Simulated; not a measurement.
# Electron–phonon coupling in BaBi₃

BaBi₃, cubic, space group Pm3̄m (No. 221), a = 5.056 Å. Computed with PBEsol: phonons by linear response on 3 × 3 × 3 wavevectors and couplings interpolated to a 16 × 16 × 16 mesh, at the computed lattice constants.

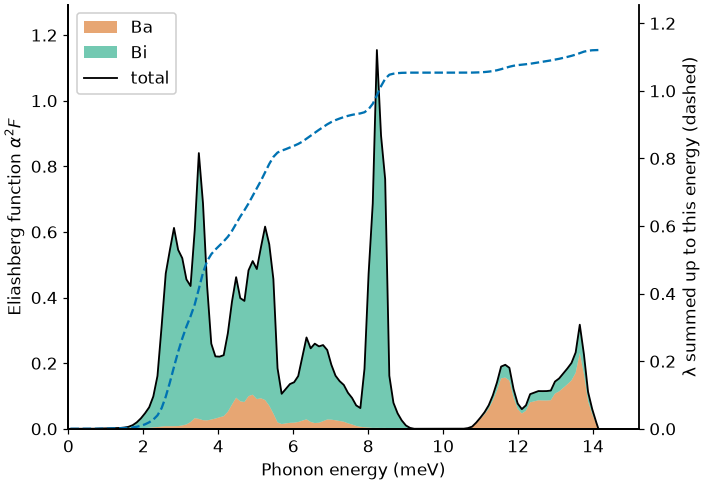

α²F counts the phonons at each energy, weighted by how strongly they scatter electrons at the Fermi level; λ is twice the integral of α²F(ω)/ω. The dashed line ends at λ = 1.12. Phonons under 4.2 meV supply half of it. Bi accounts for 88 % of λ. The logarithmic mean of the phonon energies, weighted by the coupling, is 4.4 meV. With μ* = 0.1 for the Coulomb repulsion the Allen–Dynes formula turns these numbers into a superconducting transition near 4.5 K, an estimate that depends strongly on λ and μ*. Halving the mesh of the coupling within this run changes λ by 7 %, so it is settled no better than that.

Spin–orbit coupling is left out; with Bi in the crystal it can change these values noticeably.

The run says nothing on whether this crystal structure is the stable one.

Cost of the run (DFPT phonons and electron-phonon coupling, PBEsol, BaBi3, 4 atoms, k-mesh 9×9×9, cutoff 420 eV, q-mesh 3×3×3, dense mesh 16×16×16): 57 s of wall time on 1 × NVIDIA GB200 (shared by up to 2 runs) with 16 threads of Arm Neoverse V2, shared host.
